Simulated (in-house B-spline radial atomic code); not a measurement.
# Pb¹⁰⁺: ionisation energy by several methods

Aim: the ionisation energy of Pb¹⁰⁺ by several methods, each as the difference of two self-consistent energies (Pb¹⁰⁺ and the next ion, [Xe] 4f14 5d3).

The numbers are computed with in-house B-spline radial atomic code version 1 (Dirac-Coulomb, several functionals; spherical all-electron atom at the radial basis limit), except any that are marked as measured or tabulated.

## (1) The system

```
element       : lead (Z = 82)
charge        : +10
electrons     : 72
configuration : [Xe] 4f14 5d4
nucleus       : Fermi, rms radius 5.501 fm
```

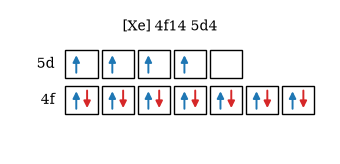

The shells outside the core, filled by Hund's rule for the drawing.

The boxes only draw the filling; these runs are spin-restricted and spherical.

## (2) BP86

Input settings:

```ini
Z = 82
electrons = 72.0
configuration = [Xe] 4f14 5d4
hamiltonian = dirac
method = b88,p86
spin_polarised = False
nucleus = fermi
rms_radius = 5.5012
mass_number = 208
atomic_mass = 207.976652005
speed_of_light = 137.035999084
```

Main fields of the result record, rounded:

```text
{
  "status": "converged",
  "scf [iteration, energy, orbital gradient]": [
    [1, -20883.5048407, 1.12],
    [2, -20890.0959207, 0.637],
    [3, -20896.1888725, 0.0954],
    [4, -20896.2686456, 0.0311],
    [5, -20896.2790632, 0.00813],
    [6, -20896.2797123, 0.000321],
    [7, -20896.2797128, 0.000194],
    [8, -20896.2797133, 7.66e-06],
    [9, -20896.2797133, 3.21e-07]
  ],
  "energy [hartree]": {"total": -20896.2797133, "kinetic": 24303.167211, "nuclear": -52420.4957405, "coulomb": 7607.38351674, "xc": -386.334700559},
  "breit [hartree]": {"gaunt": 27.72132, "retardation": -2.940564, "frequency_dependence": -0.5571734},
  "qed [hartree]": {"self_energy": 21.00235, "uehling": -4.459603, "wichmann_kroll": 0.2051638},
  "recoil [hartree]": 0.03288217,
  "total_with_corrections [hartree]": -20855.2753365,
  "orbitals [hartree, bohr; first row names the columns]": [
    ["name", "occ", "eps", "<r>", "<r^2>", "<1/r>", "r_max", "density_at_nucleus", "small_component", "breit_shift", "self_energy", "hyperfine_A/g_I (MHz)"],
    ["1s1/2", 2.0, -3237.5816, 0.016057, 0.00035753, 101.25, 0.0098449, 1016300.0, 0.097791, 12.633, 8.2008, 256300000.0],
    ["2s1/2", 2.0, -583.79159, 0.066916, 0.0053656, 25.045, 0.057382, 156610.0, 0.022562, 1.6835, 1.2691, 36909000.0],
    ["2p1/2", 2.0, -561.16617, 0.054869, 0.0037737, 25.011, 0.041977, 12583.0, 0.022674, 2.6524, 0.12354, 11965000.0],
    ["2p3/2", 4.0, -480.68125, 0.063788, 0.0049553, 19.967, 0.049691, "-", 0.019943, 1.7579, 0.16199, 1088300.0],
    ["3s1/2", 2.0, -144.85422, 0.17396, 0.03476, 9.1866, 0.16144, 36218.0, 0.007593, 0.39064, 0.29825, 8446900.0],
    ["3p1/2", 2.0, -134.57996, 0.16439, 0.03157, 9.1014, 0.15036, 3267.3, 0.0075441, 0.58355, 0.039279, 2764600.0],
    ["3p3/2", 4.0, -116.61782, 0.18065, 0.037902, 7.7824, 0.16593, "-", 0.00675, 0.39119, 0.04374, 250950.0],
    ["3d3/2", 4.0, -99.628329, 0.15692, 0.028904, 7.6823, 0.12885, "-", 0.0066383, 0.33727, -0.0011877, 131470.0],
    ["3d5/2", 6.0, -95.804665, 0.16185, 0.03062, 7.3886, 0.13309, "-", 0.0064264, 0.26542, 0.0079072, 50632.0],
    ["4s1/2", 2.0, -37.556398, 0.38389, 0.1665, 3.9041, 0.3627, 9378.2, 0.0026188, 0.1039, 0.076881, 2181600.0],
    ["4p1/2", 2.0, -33.095468, 0.38496, 0.16876, 3.7959, 0.36014, 836.1, 0.0025241, 0.14625, 0.0097031, 689900.0],
    ["4p3/2", 4.0, -28.690926, 0.41931, 0.19982, 3.3402, 0.39169, "-", 0.0022187, 0.094927, 0.010587, 61477.0],
    ["4d3/2", 4.0, -21.397553, 0.4237, 0.20731, 3.1448, 0.38283, "-", 0.0020181, 0.072278, -8.9242e-05, 28840.0],
    ["4d5/2", 6.0, -20.573832, 0.43466, 0.21795, 3.0421, 0.39238, "-", 0.0019399, 0.055795, 0.0018485, 11007.0],
    ["5s1/2", 2.0, -11.205739, 0.83254, 0.77367, 1.6656, 0.78215, 2124.5, 0.00074676, 0.024077, 0.017397, 493900.0],
    ["5p1/2", 2.0, -9.6251242, 0.87734, 0.86222, 1.5603, 0.81567, 175.4, 0.0006723, 0.030497, 0.0020196, 143940.0],
    ["5p3/2", 4.0, -8.7086929, 0.94966, 1.0088, 1.4083, 0.88498, "-", 0.00058955, 0.019616, 0.0022061, 12845.0],
    ["4f5/2", 6.0, -11.125199, 0.44688, 0.23812, 2.7107, 0.34683, "-", 0.0015861, 0.032931, -0.00036372, 4914.4],
    ["4f7/2", 8.0, -10.93792, 0.45289, 0.24444, 2.6719, 0.35124, "-", 0.0015546, 0.025937, 0.00028826, 2623.0],
    ["5d3/2", 1.6, -6.3573796, 1.0823, 1.3192, 1.2099, 0.9869, "-", 0.00045443, 0.011829, -1.0467e-05, 4903.5],
    ["5d5/2", 2.4, -6.217958, 1.1054, 1.3751, 1.1802, 1.0095, "-", 0.00043891, 0.0090504, 0.00031996, 1883.7]
  ],
  "sum_r [bohr^k]": {"-1": 639.3338, "1": 28.954, "2": 20.3312},
  "density_at_nucleus [bohr^-3]": 2474918.0,
  "radius_at_0.001 [bohr]": 2.366,
  "radius_enclosing [bohr]": {"0.5": 0.315, "0.9": 0.8931, "0.99": 1.519},
  "slater [hartree]": {
    "F0(5p1/2,5p1/2)": 1.023,
    "F0(5p1/2,5p3/2)": 0.98071,
    "G2(5p1/2,5p3/2)": 0.51673,
    "F0(5p1/2,5d3/2)": 0.90739,
    "G1(5p1/2,5d3/2)": 0.5604,
    "F0(5p1/2,5d5/2)": 0.89479,
    "G3(5p1/2,5d5/2)": 0.33902,
    "F0(5p3/2,5p3/2)": 0.94505,
    "F2(5p3/2,5p3/2)": 0.5138,
    "F0(5p3/2,5d3/2)": 0.88056,
    "F2(5p3/2,5d3/2)": 0.46805,
    "G1(5p3/2,5d3/2)": 0.58866,
    "G3(5p3/2,5d3/2)": 0.37241,
    "F0(5p3/2,5d5/2)": 0.86943,
    "F2(5p3/2,5d5/2)": 0.45931,
    "G1(5p3/2,5d5/2)": 0.57218,
    "G3(5p3/2,5d5/2)": 0.36194,
    "F0(5d3/2,5d3/2)": 0.82976,
    "F2(5d3/2,5d3/2)": 0.4457,
    "F0(5d3/2,5d5/2)": 0.8209,
    "F2(5d3/2,5d5/2)": 0.4409,
    "G2(5d3/2,5d5/2)": 0.44016,
    "G4(5d3/2,5d5/2)": 0.3007,
    "F0(5d5/2,5d5/2)": 0.81242,
    "F2(5d5/2,5d5/2)": 0.43683,
    "F4(5d5/2,5d5/2)": 0.29845
  },
  "ionisation_energy [hartree]": 6.64509093,
  "ionisation_energy_with_corrections [hartree]": 6.64393352
}
```

It took 2.2 s on 1 thread, shared host.

The run also solves the next ion with the same method; the record keeps the difference, ionisation_energy. radius_at_0.001 is where the density falls to 0.001 electrons per bohr³.

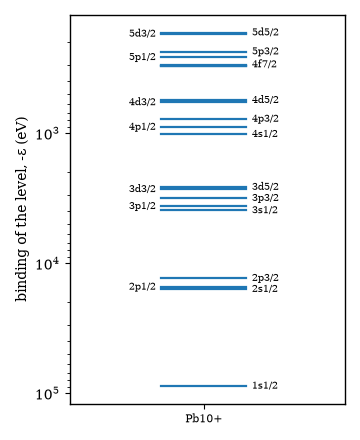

Orbital energies of this run on a logarithmic scale.

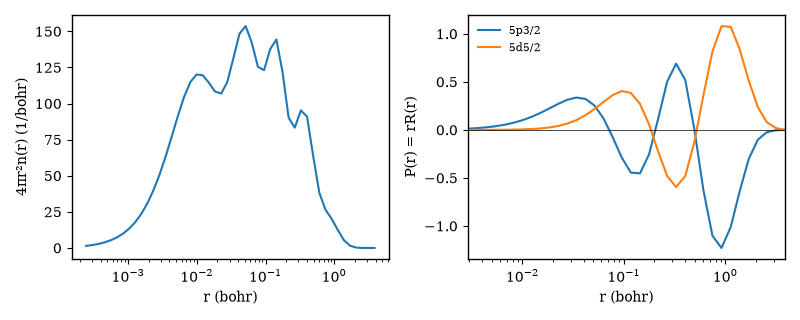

Radial density (left) and the radial functions of 5p3/2, 5d5/2 (right).

Clear maxima of the radial density (full grid of the record): 0.0099, 0.051, 0.14, 0.33 bohr.

## (3) BLYP

Settings: those of step 2 with these lines changed.

```diff
@@ -4,3 +4,3 @@
 hamiltonian = dirac
-method = b88,p86
+method = b88,lyp
 spin_polarised = False
```

From the record:

```text
{
  "status": "converged",
  "scf [iteration, energy, orbital gradient]": [
    [1, -20882.3658208, 1.13],
    [2, -20888.8742107, 0.64],
    [3, -20895.0078925, 0.095],
    [4, -20895.0865606, 0.031],
    [5, -20895.096496, 0.00801],
    [6, -20895.0971879, 0.000242],
    [7, -20895.0971882, 0.000175],
    [8, -20895.0971886, 4.4e-06],
    [9, -20895.0971886, 1.13e-07]
  ],
  "energy [hartree]": {"total": -20895.0971886, "kinetic": 24302.5424961, "nuclear": -52419.0777461, "coulomb": 7606.56455113, "xc": -385.126489663},
  "breit [hartree]": {"gaunt": 27.72083, "retardation": -2.940581, "frequency_dependence": -0.5571319},
  "qed [hartree]": {"self_energy": 21.0017, "uehling": -4.459447, "wichmann_kroll": 0.205157},
  "recoil [hartree]": 0.03287866,
  "total_with_corrections [hartree]": -20854.0937887,
  "orbitals [hartree, bohr; first row names the columns]": [
    ["name", "occ", "eps", "<r>"],
    ["1s1/2", 2.0, -3237.4989, 0.016057],
    ["2s1/2", 2.0, -583.78708, 0.066918],
    ["2p1/2", 2.0, -561.16194, 0.054871],
    ["2p3/2", 4.0, -480.68273, 0.063789],
    ["3s1/2", 2.0, -144.83335, 0.17397],
    ["3p1/2", 2.0, -134.56271, 0.16439],
    ["3p3/2", 4.0, -116.60139, 0.18066],
    ["3d3/2", 4.0, -99.62022, 0.15692],
    ["3d5/2", 6.0, -95.795906, 0.16185],
    ["4s1/2", 2.0, -37.533519, 0.38392],
    ["4p1/2", 2.0, -33.075383, 0.38497],
    ["4p3/2", 4.0, -28.66953, 0.41937],
    ["4d3/2", 4.0, -21.380874, 0.42372],
    ["4d5/2", 6.0, -20.556891, 0.4347],
    ["5s1/2", 2.0, -11.192039, 0.83239],
    ["5p1/2", 2.0, -9.6114949, 0.87733],
    ["5p3/2", 4.0, -8.693628, 0.95015],
    ["4f5/2", 6.0, -11.109978, 0.44691],
    ["4f7/2", 8.0, -10.922677, 0.45292],
    ["5d3/2", 1.6, -6.3461043, 1.0855],
    ["5d5/2", 2.4, -6.2071852, 1.1091]
  ],
  "sum_r [bohr^k]": {"-1": 639.3165, "1": 28.97104, "2": 20.37964},
  "ionisation_energy [hartree]": 6.63442222,
  "ionisation_energy_with_corrections [hartree]": 6.63324089
}
```

Run time: 2.2 s. Hardware: 1 thread, shared host.

[end of part 1 of 2]
